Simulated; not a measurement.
## Molecular dynamics, with input and output: CH₄F₃NZr (part 1 of 2)

CH₄F₃NZr, computed with RKS revPBE-d3bj/def2-SVP.

The geometry comes from this level: PBE0-D4/def2-TZVP. Figures and captions count atoms from 1; the log counts them from 0 in places.

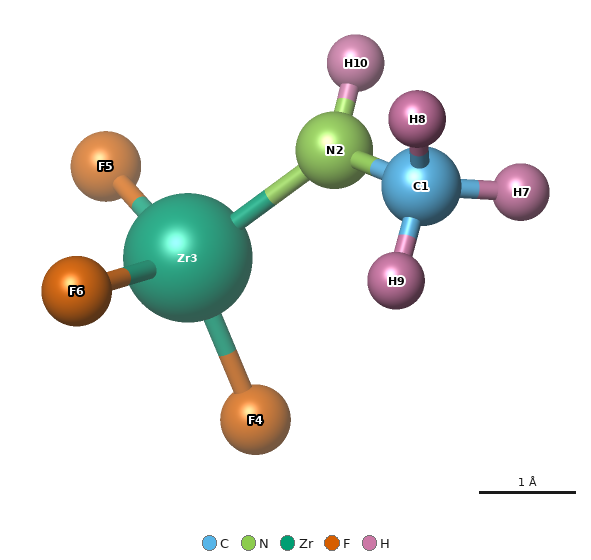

Figure 1. The input geometry (ball-and-stick view, seen at a tilt; atoms are numbered from 1 in the order of the input). Sticks mark near contacts.

Input
```yaml
crystal:
  periodic: [false, false, false]
  atoms:
    - {symbol: C, position_ang: [0.789738, -1.276159, 0.245306]}
    - {symbol: N, position_ang: [0.677180, 0.080366, -0.258056]}
    - {symbol: Zr, position_ang: [-0.977181, 1.212761, -0.157988]}
    - {symbol: F, position_ang: [-2.390501, 0.268055, -1.032158]}
    - {symbol: F, position_ang: [-0.582337, 2.890879, -0.970269]}
    - {symbol: F, position_ang: [-1.476383, 1.369470, 1.680550]}
    - {symbol: H, position_ang: [1.030436, -1.990614, -0.549017]}
    - {symbol: H, position_ang: [1.547927, -1.361696, 1.030936]}
    - {symbol: H, position_ang: [-0.160510, -1.597327, 0.684122]}
    - {symbol: H, position_ang: [1.541639, 0.404256, -0.673436]}
basis:
  gaussian: {orbitals: def2-SVP}
hamiltonian: {xc: {name: revPBE}, dispersion: d3bj}
md: {timestep: 1 fs, n_steps: 30, ensemble: nvt_nose_hoover, temperature: 500, initial_velocities: maxwell_boltzmann, seed: 51}
```

Run on 4 threads of Arm Neoverse V1, 23 GiB of memory available, shared host.

Launch command:
```bash
dft run in.yaml --threads 4 --pin off --events-out ev --progress --plain --max-ram 11315MiB
```

Log
```
Functional definition: revPBE
  name "revPBE"
  cite "Zhang & Yang, Phys. Rev. Lett. 80, 890 (1998) doi:10.1103/PhysRevLett.80.890"
  cite "Perdew, Burke & Ernzerhof, Phys. Rev. Lett. 77, 3865 (1996) doi:10.1103/PhysRevLett.77.3865"
  parameter kappa = 1.245
  parameter beta = 0.06672455060314922
  exchange = pbe_x(kappa = kappa, mu = beta*pi^2/3)
  correlation = pbe_c(beta = beta)
1284 factors; their error is unknown
mean field evaluation 1: about -12006.3395 eV, gradient 8.5e1 eV
mean field evaluation 2: about -11892.6153 eV, gradient 2.4e2 eV
mean field evaluation 4: about -12020.1169 eV, gradient 1.3e1 eV
mean field evaluation 8: about -12020.4853 eV, gradient 1.7e-1 eV
mean field evaluation 16: about -12020.4292 eV, gradient 2.2e-3 eV
mean field -12020.42917171 eV, -441.7426243207 hartree, gradient 9.6e-6 eV, S^2 0.000000; 0 other end points of the search recorded, 0 dependent functions left out
the calculation of the forces begins
reference -12020.42926877 eV, -441.7426278876 hartree; 28, 28 occupied and 93, 93 virtual orbitals, 1284 factors
md step     0: t =     0.00 fs  T =   500.0 K  F+E_penalty+E_count = -12020.87484765 eV  E_kin = 0.517040 eV  conserved = -12020.35780765 eV  (31 SCF iters)
these checks for a lower state are left out or cut short: starts, cluster_reference, orbital_swaps, neighbouring_geometries, increment
1284 factors; their error is unknown
mean field -12020.39658741 eV, -441.7414268698 hartree, gradient 2.0e-5 eV, S^2 0.000000; 0 other end points of the search recorded, 0 dependent functions left out
the calculation of the forces begins
reference -12020.39668449 eV, -441.7414304374 hartree; 28, 28 occupied and 93, 93 virtual orbitals, 1284 factors
md step     1: t =     1.00 fs  T =   470.2 K  F+E_penalty+E_count = -12020.84304489 eV  E_kin = 0.486225 eV  conserved = -12020.35682109 eV  (31 SCF iters, 3 dispersion substeps)
[... from here on the SCF iterations and repeated set-up lines of each step are left out, up to the last step ...]
md step     2: t =     2.00 fs  T =   436.6 K  F+E_penalty+E_count = -12020.80794783 eV  E_kin = 0.451466 eV  conserved = -12020.35648848 eV  (31 SCF iters, 3 dispersion substeps)
md step     3: t =     3.00 fs  T =   404.1 K  F+E_penalty+E_count = -12020.77497024 eV  E_kin = 0.417903 eV  conserved = -12020.35709074 eV  (31 SCF iters, 3 dispersion substeps)
md step     4: t =     4.00 fs  T =   366.7 K  F+E_penalty+E_count = -12020.73638094 eV  E_kin = 0.379146 eV  conserved = -12020.35728936 eV  (31 SCF iters, 3 dispersion substeps)
md step     5: t =     5.00 fs  T =   321.8 K  F+E_penalty+E_count = -12020.68921801 eV  E_kin = 0.332795 eV  conserved = -12020.35652433 eV  (31 SCF iters, 3 dispersion substeps)
md step     6: t =     6.00 fs  T =   279.0 K  F+E_penalty+E_count = -12020.64394770 eV  E_kin = 0.288508 eV  conserved = -12020.35560254 eV  (32 SCF iters, 3 dispersion substeps)
md step     7: t =     7.00 fs  T =   250.8 K  F+E_penalty+E_count = -12020.61421229 eV  E_kin = 0.259335 eV  conserved = -12020.35512004 eV  (32 SCF iters, 3 dispersion substeps)
md step     8: t =     8.00 fs  T =   244.4 K  F+E_penalty+E_count = -12020.60755509 eV  E_kin = 0.252688 eV  conserved = -12020.35520941 eV  (32 SCF iters, 3 dispersion substeps)
md step     9: t =     9.00 fs  T =   257.6 K  F+E_penalty+E_count = -12020.62208878 eV  E_kin = 0.266408 eV  conserved = -12020.35615042 eV  (31 SCF iters, 3 dispersion substeps)
md step    10: t =    10.00 fs  T =   276.8 K  F+E_penalty+E_count = -12020.64310515 eV  E_kin = 0.286213 eV  conserved = -12020.35752423 eV  (31 SCF iters, 3 dispersion substeps)
md step    11: t =    11.00 fs  T =   284.1 K  F+E_penalty+E_count = -12020.65069681 eV  E_kin = 0.293747 eV  conserved = -12020.35777864 eV  (33 SCF iters, 3 dispersion substeps)
md step    12: t =    12.00 fs  T =   276.8 K  F+E_penalty+E_count = -12020.64162745 eV  E_kin = 0.286208 eV  conserved = -12020.35647120 eV  (32 SCF iters, 3 dispersion substeps)
md step    13: t =    13.00 fs  T =   271.2 K  F+E_penalty+E_count = -12020.63458430 eV  E_kin = 0.280411 eV  conserved = -12020.35546757 eV  (32 SCF iters, 3 dispersion substeps)
md step    14: t =    14.00 fs  T =   279.4 K  F+E_penalty+E_count = -12020.64364854 eV  E_kin = 0.288922 eV  conserved = -12020.35629018 eV  (32 SCF iters, 3 dispersion substeps)
md step    15: t =    15.00 fs  T =   291.6 K  F+E_penalty+E_count = -12020.65726181 eV  E_kin = 0.301494 eV  conserved = -12020.35763864 eV  (31 SCF iters, 3 dispersion substeps)
md step    16: t =    16.00 fs  T =   290.6 K  F+E_penalty+E_count = -12020.65591129 eV  E_kin = 0.300537 eV  conserved = -12020.35758286 eV  (31 SCF iters, 3 dispersion substeps)
md step    17: t =    17.00 fs  T =   277.1 K  F+E_penalty+E_count = -12020.64013485 eV  E_kin = 0.286593 eV  conserved = -12020.35610576 eV  (32 SCF iters, 3 dispersion substeps)
md step    18: t =    18.00 fs  T =   270.6 K  F+E_penalty+E_count = -12020.63169727 eV  E_kin = 0.279815 eV  conserved = -12020.35481463 eV  (32 SCF iters, 3 dispersion substeps)
md step    19: t =    19.00 fs  T =   287.8 K  F+E_penalty+E_count = -12020.64956226 eV  E_kin = 0.297660 eV  conserved = -12020.35523718 eV  (31 SCF iters, 3 dispersion substeps)
md step    20: t =    20.00 fs  T =   323.2 K  F+E_penalty+E_count = -12020.68739241 eV  E_kin = 0.334240 eV  conserved = -12020.35695530 eV  (32 SCF iters, 3 dispersion substeps)
md step    21: t =    21.00 fs  T =   353.5 K  F+E_penalty+E_count = -12020.71941575 eV  E_kin = 0.365525 eV  conserved = -12020.35823770 eV  (32 SCF iters, 3 dispersion substeps)
md step    22: t =    22.00 fs  T =   360.8 K  F+E_penalty+E_count = -12020.72618498 eV  E_kin = 0.373133 eV  conserved = -12020.35799593 eV  (33 SCF iters, 3 dispersion substeps)
md step    23: t =    23.00 fs  T =   348.8 K  F+E_penalty+E_count = -12020.71162752 eV  E_kin = 0.360655 eV  conserved = -12020.35653184 eV  (32 SCF iters, 3 dispersion substeps)
md step    24: t =    24.00 fs  T =   336.4 K  F+E_penalty+E_count = -12020.69737639 eV  E_kin = 0.347858 eV  conserved = -12020.35569484 eV  (31 SCF iters, 3 dispersion substeps)
md step    25: t =    25.00 fs  T =   333.8 K  F+E_penalty+E_count = -12020.69513531 eV  E_kin = 0.345126 eV  conserved = -12020.35681343 eV  (31 SCF iters, 3 dispersion substeps)
md step    26: t =    26.00 fs  T =   327.4 K  F+E_penalty+E_count = -12020.68916026 eV  E_kin = 0.338515 eV  conserved = -12020.35809170 eV  (31 SCF iters, 3 dispersion substeps)
md step    27: t =    27.00 fs  T =   301.5 K  F+E_penalty+E_count = -12020.66119064 eV  E_kin = 0.311807 eV  conserved = -12020.35746671 eV  (31 SCF iters, 3 dispersion substeps)
md step    28: t =    28.00 fs  T =   263.0 K  F+E_penalty+E_count = -12020.61917470 eV  E_kin = 0.271916 eV  conserved = -12020.35593702 eV  (32 SCF iters, 3 dispersion substeps)
md step    29: t =    29.00 fs  T =   231.0 K  F+E_penalty+E_count = -12020.58493127 eV  E_kin = 0.238876 eV  conserved = -12020.35528027 eV  (32 SCF iters, 3 dispersion substeps)
these checks for a lower state are left out or cut short: starts, cluster_reference, orbital_swaps, neighbouring_geometries, increment
1284 factors; their error is unknown
mean field -12020.13205590 eV, -441.7317055162 hartree, gradient 2.6e-5 eV, S^2 0.000000; 0 other end points of the search recorded, 0 dependent functions left out
the calculation of the forces begins
reference -12020.13215418 eV, -441.7317091278 hartree; 28, 28 occupied and 93, 93 virtual orbitals, 1284 factors
1284 factors; their error is unknown
mean field evaluation 256: about -12005.7990 eV, gradient 8.5e1 eV
mean field -12020.13205590 eV, -441.7317055162 hartree, gradient 3.1e-5 eV, S^2 0.000000; 1 other end points of the search recorded, 0 dependent functions left out
the calculation of the forces begins
reference -12020.13215418 eV, -441.7317091278 hartree; 28, 28 occupied and 93, 93 virtual orbitals, 1284 factors
md step    30: t =    30.00 fs  T =   215.8 K  F+E_penalty+E_count = -12020.56896765 eV  E_kin = 0.223158 eV  conserved = -12020.35555494 eV  (33 SCF iters, 3 dispersion substeps)
```

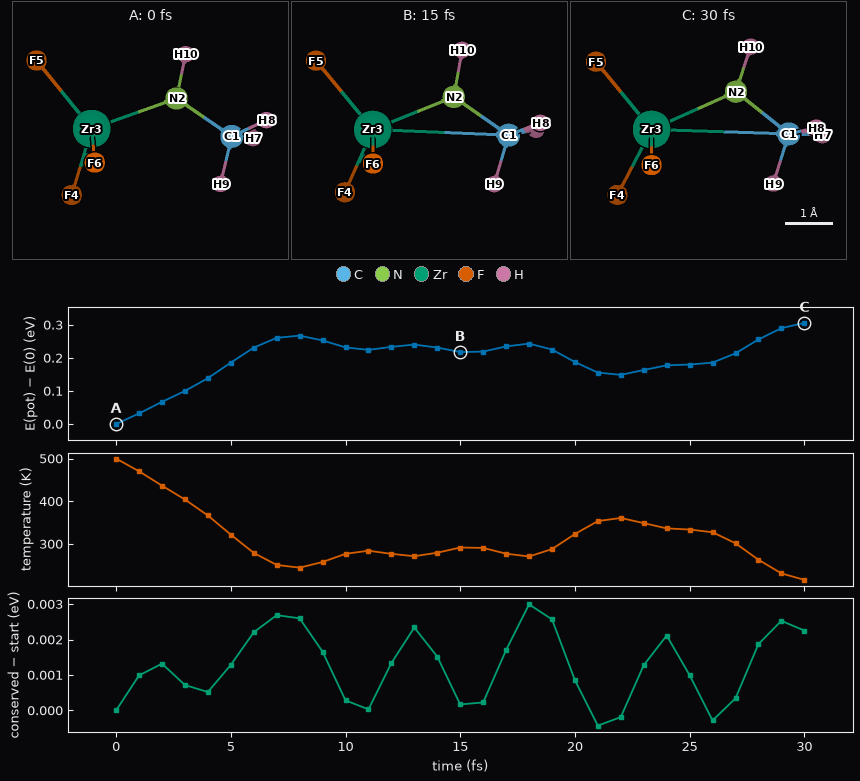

Figure 2. Frames of the molecular dynamics (ball-and-stick, seen at a tilt) above the curves, on which the letters mark them. The trajectory kept here has 31 frames over 30 fs. The temperature starts at 500 K, ranges from 216 to 500 K and averages 301 K over the second half. The potential energy ends 0.306 eV above its first value. The conserved quantity stays within 0.0034 eV. After an unweighted best fit of the last frame on the first, the root-mean-square displacement is 0.21 Å.

```
Total energy: -12020.56906592 eV, -441.7477653384 hartree
Atom 0 at     0.844437    -1.202957     0.271169 Å, force    -0.016108    -1.157683    -0.129578 eV/Å
Atom 1 at     0.822742     0.122055    -0.362734 Å, force    -0.737912    -0.240867     0.511411 eV/Å
Atom 2 at    -0.962490     1.173617    -0.129998 Å, force    -0.759205    -0.369027    -0.610771 eV/Å
Atom 3 at    -2.542944     0.435634    -1.106570 Å, force     1.283141     0.255651     0.765400 eV/Å
Atom 4 at    -0.595382     2.815992    -1.044076 Å, force     0.021573     0.013411     0.268916 eV/Å
Atom 5 at    -1.535387     1.382555     1.741659 Å, force     0.419327    -0.138081    -0.780693 eV/Å
Atom 6 at     1.272359    -2.075258    -0.361554 Å, force     0.106075     1.187880     0.490988 eV/Å
Atom 7 at     1.337491    -1.198828     1.299806 Å, force    -0.341083    -0.196874    -0.733023 eV/Å
Atom 8 at    -0.200379    -1.622660     0.365828 Å, force     0.151067     0.507836     0.368079 eV/Å
Atom 9 at     1.777177     0.448632    -0.556338 Å, force    -0.126874     0.137753    -0.150727 eV/Å
Dipole moment:     0.600949    -0.314015     0.112442 e Å
```

Trajectory as extended XYZ (Å, eV, eV/Å), 20 of the 31 frames kept, from step=0 to step=30
```
10
Properties=species:S:1:pos:R:3:forces:R:3 step=0 time_fs=0.0 energy=-12020.87485 temperature=500.0
C     0.7897   -1.2762    0.2453   -0.0077   0.2770  -0.1076
N     0.6772    0.0804   -0.2581   -0.2086  -0.0906   0.1062
Zr   -0.9772    1.2128   -0.1580    0.0026   0.0896  -0.0449
F    -2.3905    0.2681   -1.0322   -0.4318  -0.3096  -0.2543
F    -0.5823    2.8909   -0.9703    0.1378   0.5195  -0.2559
F    -1.4764    1.3695    1.6805   -0.1543   0.0236   0.5724
H     1.0304   -1.9906   -0.5490    0.1411  -0.4433  -0.3995
H     1.5479   -1.3617    1.0309    0.4156  -0.1105   0.4372
H    -0.1605   -1.5973    0.6841   -0.4822  -0.1851   0.2322
H     1.5416    0.4043   -0.6734    0.5874   0.2294  -0.2858
10
Properties=species:S:1:pos:R:3:forces:R:3 step=2 time_fs=2.0 energy=-12020.80795 temperature=436.6
C     0.7939   -1.2622    0.2501   -0.7828   0.4035   0.0566
N     0.6658    0.0917   -0.2683    0.9172  -0.2001  -0.0672
Zr   -0.9756    1.2047   -0.1561    0.0060   0.7885   0.0109
F    -2.3855    0.2915   -1.0278   -0.8286  -0.6099  -0.4992
F    -0.5841    2.8856   -0.9765    0.1266   0.4358  -0.2001
F    -1.4795    1.3708    1.6768   -0.1779   0.0224   0.7163
H     1.0019   -1.9747   -0.5293    0.6095  -0.8072  -0.9433
H     1.5357   -1.3452    1.0431    0.4926  -0.1242   0.5554
H    -0.1726   -1.6390    0.6387   -0.1943   0.2270   0.3240
H     1.5581    0.4558   -0.6416   -0.1682  -0.1357   0.0465
10
Properties=species:S:1:pos:R:3:forces:R:3 step=3 time_fs=3.0 energy=-12020.77497 temperature=404.1
C     0.7951   -1.2547    0.2525   -0.8674  -0.0074  -0.0210
N     0.6608    0.0972   -0.2735    1.4649  -0.2698  -0.1096
Zr   -0.9748    1.2007   -0.1551   -0.0111   1.1369   0.0499
F    -2.3836    0.3028   -1.0260   -1.0171  -0.7478  -0.6169
F    -0.5848    2.8833   -0.9798    0.1189   0.3845  -0.1673
F    -1.4812    1.3714    1.6754   -0.1840   0.0211   0.7701
H     0.9955   -1.9780   -0.5324    0.6718  -0.5533  -0.7002
H     1.5369   -1.3387    1.0574    0.2628  -0.1029   0.3205
H    -0.1825   -1.6577    0.6206    0.0777   0.4576   0.3067
H     1.5659    0.4806   -0.6259   -0.5165  -0.3189   0.1679
10
Properties=species:S:1:pos:R:3:forces:R:3 step=5 time_fs=5.0 energy=-12020.68922 temperature=321.8
C     0.7956   -1.2402    0.2571   -0.5393  -1.0877  -0.4585
N     0.6542    0.1074   -0.2841    1.8912  -0.6385   0.0683
Zr   -0.9732    1.1932   -0.1532   -0.0685   1.7785   0.1341
F    -2.3815    0.3242   -1.0233   -1.3470  -0.9840  -0.8249
F    -0.5862    2.8793   -0.9866    0.1018   0.2671  -0.0939
F    -1.4849    1.3728    1.6739   -0.1838   0.0151   0.8376
H     1.0017   -1.9964   -0.5543    0.5636   0.3294   0.2550
H     1.5439   -1.3283    1.0920   -0.3214  -0.0255  -0.3235
H    -0.1977   -1.6802    0.5929    0.4536   0.7566   0.2732
H     1.5655    0.5201   -0.5894   -0.5501  -0.4110   0.1325
```

Timing: the run behind this (10 atoms in its input) took 63 s (wall time) on 4 threads of Arm Neoverse V1. The machine was shared with other jobs. The program was a development build.
